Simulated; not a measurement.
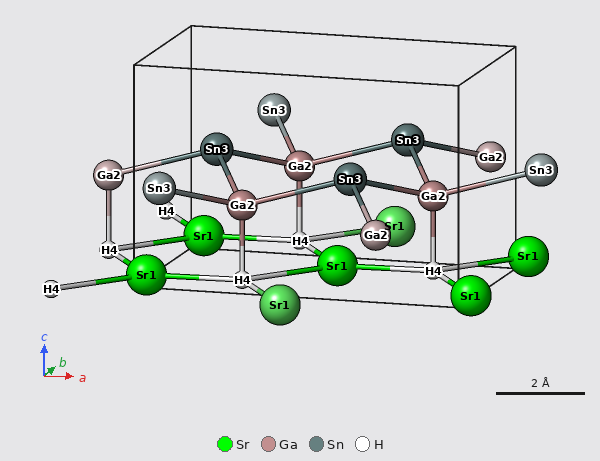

**Figure 1.** The input geometry (ball-and-stick view of the cell 2 times as large as that of the calculation, set on its symmetry axes, seen slightly off an axis; neighbours outside the cell are drawn fainter; atoms are numbered from 1 in the order of the input). An atom can appear more than once, as a periodic image.

SrGaSnH: single-point calculation

SrGaSnH (Cm, 4 atoms in the cell), computed with DFT r2SCAN, scalar-relativistic, plane waves, PAW, no spin polarisation.

The structure derives from an entry of the Crystallography Open Database. It belongs to a series of runs on one base structure; here: atom 1 (Sr) moved by (-0.300, -0.300) A along y and z. Figures and captions count atoms from 1; the log counts them from 0 in places.

**The input**
```yaml
crystal:
  lattice:
    - [4.4829020427, 0.0, 0.0]
    - [-2.2414510213, 3.8823070516, 0.0]
    - [0.0, 0.0, 5.1912]
  atoms:
    - { symbol: Sr, position: [-0.0386368203, -0.0772736406, -0.0577901063] }
    - { symbol: Ga, position: [0.6666666667, 0.3333333333, 0.6006] }
    - { symbol: Sn, position: [0.3333333333, 0.6666666667, 0.4521] }
    - { symbol: H, position: [0.6666666667, 0.3333333333, 0.9366] }
basis:
  ecutwfc: 500
kpoints:
  mp_grid: { grid: [6, 6, 6] }
hamiltonian:
  xc: r2scan
scf:
  occupations: { method: gaussian, width: 0.05 }
output:
  forces: true
  stress: true
  eigenvalues: true
  write_density: true
  write_potential: true
  elf: true
  volumetric_format: npy
```

Launch command:
```bash
dft run input.yaml --threads 1 --pin off --max-ram 2560MiB --backend cpu --events-out ev --progress --plain --runs-dir out
```

**Log**
```
Engine: dft, aarch64-unknown-linux-gnu
Pseudopotentials: kind: paw
Pseudopotential: Sr, paw, valence charge 10, recommended cutoff 500 eV (meta_gga), Sr.paw
Pseudopotential: Ga, paw, valence charge 13, recommended cutoff 500 eV (meta_gga), Ga.paw
Pseudopotential: Sn, paw, valence charge 14, recommended cutoff 500 eV (meta_gga), Sn.paw
Pseudopotential: H, paw, valence charge 1, recommended cutoff 500 eV (meta_gga), H.paw
Functional definition: r2SCAN
  parameter k0 = 0.174
  parameter k1 = 0.065
  parameter a1 = 4.9479
  exchange = r2scan_x(k0 = k0, k1 = k1, a1 = a1)
  correlation = r2scan_c
Crystal: 4 atoms, lattice volume = 90.348 Å³
Basis set: ecut = 500 eV, 2305 PW (Γ), exchange–correlation on 144×144×160 points (64 copies of the dense FFT grid, shifted against one another)
Bands: 23, of which v1, the nominal top of the filled ones, is band 19 counted from 1 (18 counted from 0)
Symmetry: 2 space group operations
Space group: Cm (ITA 8), of the structure as read, at distance tolerance 4.5e-5 Å
k-points: 68 of 216 (time reversal used)
Non-local potential: Sr, projectors of the file, l = 0: 3, l = 1: 2, l = 2: 2
Non-local potential: Ga, projectors of the file, l = 0: 2, l = 1: 2, l = 2: 3, l = 3: 1
Non-local potential: Sn, projectors of the file, l = 0: 2, l = 1: 2, l = 2: 2, l = 3: 2
Non-local potential: H, projectors of the file, l = 0: 2, l = 1: 1
PAW form: soft (Blöchl's): semilocal exchange-correlation on the pseudo side does not see the compensation charge
PAW frozen core: Sr, regenerated for the run's functional (the file was generated under x = pbe(κ = 0.804, μ = 0.2195149727645171), c = pbe(β = 0.06672455060314922))
PAW frozen core: Ga, regenerated for the run's functional (the file was generated under x = pbe(κ = 0.804, μ = 0.2195149727645171), c = pbe(β = 0.06672455060314922))
PAW frozen core: Sn, regenerated for the run's functional (the file was generated under x = pbe(κ = 0.804, μ = 0.2195149727645171), c = pbe(β = 0.06672455060314922))
PAW one-centre angular grid: Sr, 302 points (default); XC on 160 Gauss nodes
PAW one-centre angular grid: Ga, 590 points (default); XC on 160 Gauss nodes
PAW one-centre angular grid: Sn, 590 points (default); XC on 249 of its mesh's 2787 points in the sphere
PAW one-centre angular grid: H, 302 points (default); XC on 160 Gauss nodes
Initial density: superposition of atomic densities (neutral atoms: chi_scale 0, normalization atom), corrected by the library's trained network
Initial wavefunctions: pseudopotential atomic-orbital guess
Functional: x = r2scan, c = r2scan; τ floored in thin density (d = 2e-4 eV/Å³)
SCF iter   1: F=—  HF=-13401.819697 eV  |F-HF|=—  |Δ(HF+E_count)|=         —  Δρ=5.93e-3  dr2=2.83e-2  dr2_τ=1.21e-2  ethr=1.77e-3  ⟨swp⟩=7.6  Hψ=9130  notcnv=0
preconditioner: auto → Resta (q_TF=auto, 2.362 Å⁻¹)  ε∞=2.8  [insulator: Δε(μ)=0.860 eV  Ē_g=17.511 eV  σ=0.050 eV  W_gap=1.00  n_scr=20 (ndim 8)  ℏωp=23.4 eV  f_vac=0.000  D(μ)=0.00/eV (n_scr^D=0)  ε∞_Penn≈2.8]
SCF iter   2: F=—  HF=-13401.871990 eV  |F-HF|=—  |Δ(HF+E_count)|=   5.23e-2  Δρ=2.42e-3  dr2=5.90e-3  dr2_τ=2.67e-4  ethr=7.45e-5  ⟨swp⟩=2.9  Hψ=3369  notcnv=0
SCF iter   3: F=—  HF=-13401.872234 eV  |F-HF|=—  |Δ(HF+E_count)|=   2.44e-4  Δρ=1.54e-3  dr2=1.85e-3  dr2_τ=7.61e-5  ethr=1.55e-5  ⟨swp⟩=2.0  Hψ=2242  notcnv=0
SCF iter   4: F=—  HF=-13401.872487 eV  |F-HF|=—  |Δ(HF+E_count)|=   2.53e-4  Δρ=2.66e-4  dr2=4.65e-5  dr2_τ=2.81e-6  ethr=4.86e-6  ⟨swp⟩=2.3  Hψ=2585  notcnv=0
SCF iter   5: F=—  HF=-13401.872504 eV  |F-HF|=—  |Δ(HF+E_count)|=   1.76e-5  Δρ=7.76e-5  dr2=5.68e-6  dr2_τ=2.97e-7  ethr=1.22e-7  ⟨swp⟩=2.2  Hψ=2802  notcnv=0
SCF iter   6: F=—  HF=-13401.872508 eV  |F-HF|=—  |Δ(HF+E_count)|=   3.51e-6  Δρ=1.74e-5  dr2=3.03e-7  dr2_τ=8.75e-9  ethr=1.49e-8  ⟨swp⟩=2.0  Hψ=2788  notcnv=0
SCF iter   7: F=-13401.872508 eV  HF=-13401.872508 eV  |F-HF|=6.25e-9  |Δ(HF+E_count)|=   1.75e-7  Δρ=4.24e-6  dr2=2.03e-8  dr2_τ=5.80e-10  ethr=2.63e-10  ⟨swp⟩=12.5  Hψ=14104  notcnv=0
SCF 1 converged in 7 iterations: F = -13401.872508 eV  dr2 = 2.03e-8
  greatest PAW one-centre occupation: 0.993 electrons in one spin orbital (limit 2), on the Ga atom at site 1 (counted from 0), in its partial waves of l = 2
```

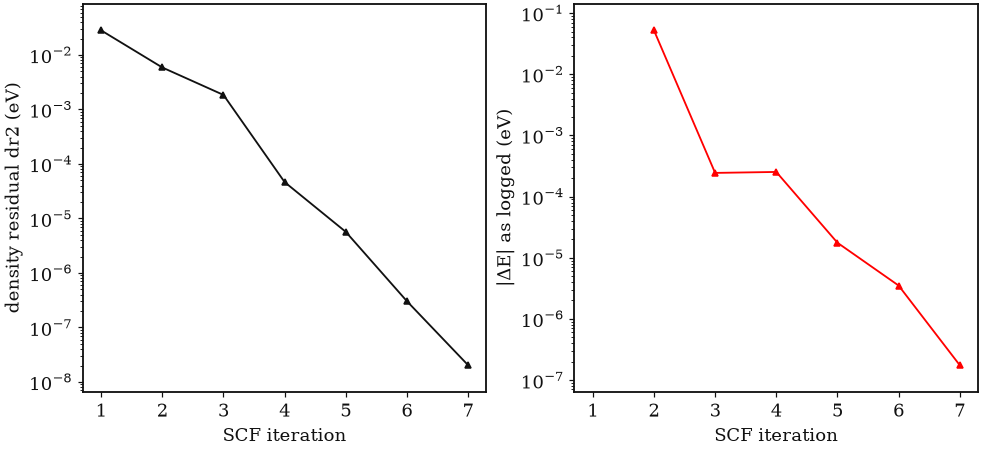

**Figure 2.** Convergence of the self-consistent field: density residual dr2 and size of the energy change against the SCF iteration. The residual falls at every step.

```
SCF converged after 7 iterations
Free energy (F): -13401.872508 eV
Harris-Foulkes:  -13401.872508 eV  (|F-HF|=6.25e-9)
Internal energy: -13401.872508 eV  (E = F + TS)
E sigma→0 (E₀):  -13401.872508 eV
Fermi energy:    8.472504 eV
--- Per-component energies (eV) ---
  E_band       = -285.740677
  E_kinetic    = 562.617912
  E_local      = -3998.094949  (includes V_loc(G=0)·N_el)
  E_nonlocal   = 594.629908
  E_hartree    = 1860.385334
  E_xc         = -610.123692
  E_vxc        = -355.156179  (∫ρ·V_xc dr)
  E_paw        = -8878.948205  (= ΣΔE_a)
  E_vpaw       = -830.371428  (= ΣTr[D̂ρ^β])
  E_aug_tail   = -0.000477  (compensation charges beyond the density's cutoff)
  E_vtau       = 19.858844  (kinetic-family band-sum trace: ∫τ·v_τ [+ j·A + Jᵃ·Aᵃ] dr)
  E_ewald      = -2932.274553
  E_core_change = -0.063787  (= ΣΔE_core)
  E_smearing   = -0.000000  (= −TS)
  E_closure    = 0.000000  (closes the sum)
  Σ components = -13401.872508   (vs F -13401.872508, Δ=0.00e0)
--- Forces (eV/Å), atoms counted from 1 ---
  atom   1  Sr     0.00000000     1.29328566     1.11959151
  atom   2  Ga    -0.00000000    -0.69090942    -0.39888740
  atom   3  Sn    -0.00000000    -0.16298334    -0.44524240
  atom   4  H     -0.00000000    -0.43937027    -0.27545001
  max |Σ_I F_I| component: 2.26e-5 eV/Å
--- Stress (GPa, compression-positive) ---
       -1.275438       0.000000       0.000000
        0.000000       2.447138       2.214839
        0.000000       2.214840       0.903429
  P = ⅓ Tr σ = 0.6917 GPa (6.917 kbar)
--- Band table (eV; the first three rows and the last of 68) ---
  k-point 0: bands = ["-28.8072", "-13.3947", "-13.3915", "-13.3126", "-13.3028", "-13.2896", "-10.3106", "-10.1936", "-10.1604", "-7.2923", "-7.2273", "-7.2123", "-7.1948", "-7.1860", "-1.9080", "3.0280", "6.5515", "7.6019", "7.6220", "9.0275", "10.9456", "11.0103", "12.2150"]
  k-point 1: bands = ["-28.8071", "-13.3947", "-13.3915", "-13.3132", "-13.3028", "-13.2893", "-10.3179", "-10.1943", "-10.1590", "-7.2914", "-7.2273", "-7.2126", "-7.1949", "-7.1859", "-1.8043", "2.6811", "6.8080", "7.6788", "7.7292", "9.1616", "10.5989", "10.7164", "11.8629"]
  k-point 2: bands = ["-28.8069", "-13.3946", "-13.3914", "-13.3144", "-13.3029", "-13.2885", "-10.3326", "-10.1953", "-10.1561", "-7.2896", "-7.2272", "-7.2134", "-7.1951", "-7.1856", "-1.5670", "2.0540", "7.3114", "7.8557", "7.9512", "9.1847", "10.0826", "10.3533", "11.4738"]
  k-point 67: bands = ["-28.8010", "-13.3958", "-13.3829", "-13.3186", "-13.3037", "-13.2837", "-10.3195", "-10.2635", "-10.2245", "-7.2781", "-7.2339", "-7.2103", "-7.1962", "-7.1798", "-0.0800", "1.5176", "4.5347", "5.6058", "7.1401", "9.7717", "10.5125", "11.4761", "12.6056"]
```

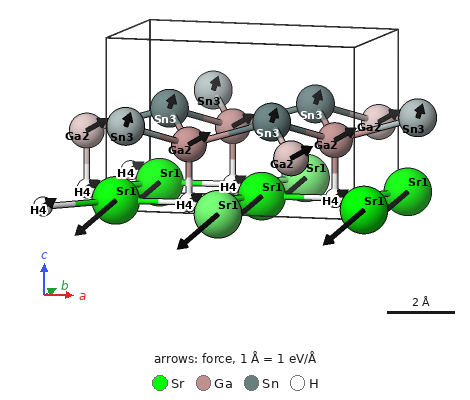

**Figure 3.** Forces on the atoms as black arrows (ball-and-stick view of the cell 2 times as large as that of the calculation, set on its symmetry axes, seen slightly off an axis; neighbours outside the cell are drawn fainter; atoms are numbered from 1 in the order of the input). The largest act on Sr1 (1.71 eV/Å); Ga2 (0.80 eV/Å); H4 (0.52 eV/Å). The geometry is not a stationary point of this energy.

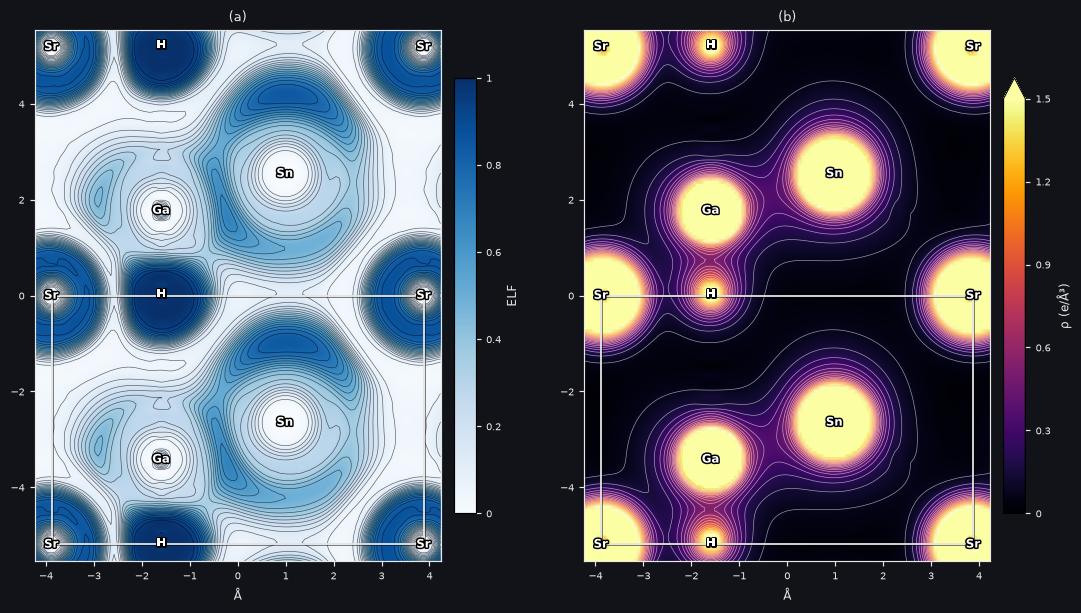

**Figure 4.** (a) ELF; (b) valence electron density on the (010) plane of the conventional cell. Atoms in the plane: Sr, Ga, Sn and H. Ga–H (1.74 Å): the density is about 0.65 e/Å³ at the midpoint, with its minimum of 0.53 e/Å³ about 1.0 Å from Ga; the ELF climbs to about 1 towards the hydrogen, as it does in any bond to H. Sr–H (2.29 Å): the density is about 0.32 e/Å³ at the midpoint, with its minimum of 0.22 e/Å³ about 1.4 Å from Sr; the ELF climbs to about 1 towards the hydrogen. Ga–Sn (2.70 Å): the density is about 0.36 e/Å³ at the midpoint; the ELF peaks at about 0.65 between the atoms. Away from the nuclei the density in this plane falls to 0.02 e/Å³ at its lowest. The strong features right at Sr lie inside the PAW spheres (semicore, d or f shells) and say nothing about bonding. Core electrons are frozen (PAW), so the fields are smoothed inside the atomic spheres.

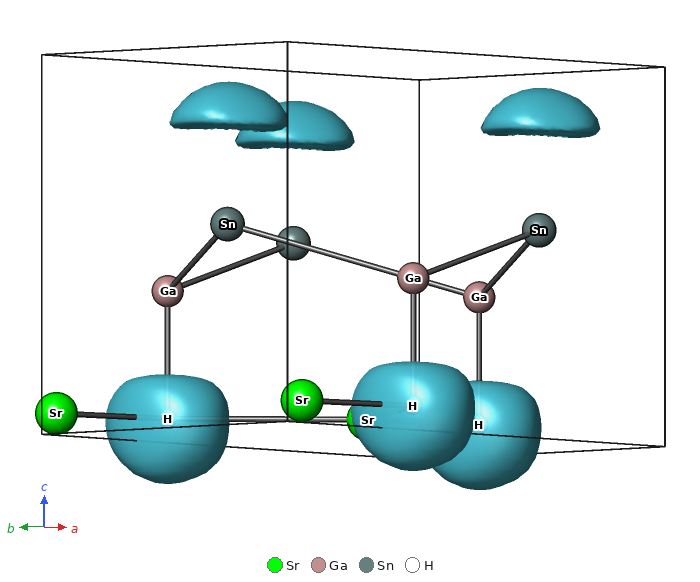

**Figure 5.** Isosurface of the ELF at 0.75 (cyan), seen at an oblique angle. Only the valence region is drawn (cores and ρ < 0.01 e/Å³ removed). Sticks mark near contacts. The outline is the cell set on symmetry axes. Along the contacts the grid gives the following. Ga–H (1.74 Å): the ELF climbs to about 1 towards the hydrogen. Sr–H (2.29 Å): the ELF climbs to about 1 towards the hydrogen.

**Results in brief**

```json
{"quantity": "outcome", "value": "converged"}
{"quantity": "space group (tolerance 0.01 Å)", "value": "Cm (8)"}
{"quantity": "electrons treated", "value": "38"}
{"quantity": "free energy", "value": "−13401.8725 eV"}
{"quantity": "Fermi energy", "value": "8.473 eV"}
{"quantity": "gap on the k-point mesh", "value": "0.84 eV"}
{"quantity": "pressure", "value": "0.69 GPa"}
{"quantity": "largest force (length of the vector)", "value": "1.711 eV/Å"}
{"quantity": "hardware", "value": "1 thread of Arm Neoverse V1, 24 GiB of memory available, shared host"}
{"quantity": "wall time", "value": "50 s"}
{"quantity": "peak memory", "value": "0.59 GiB"}
```
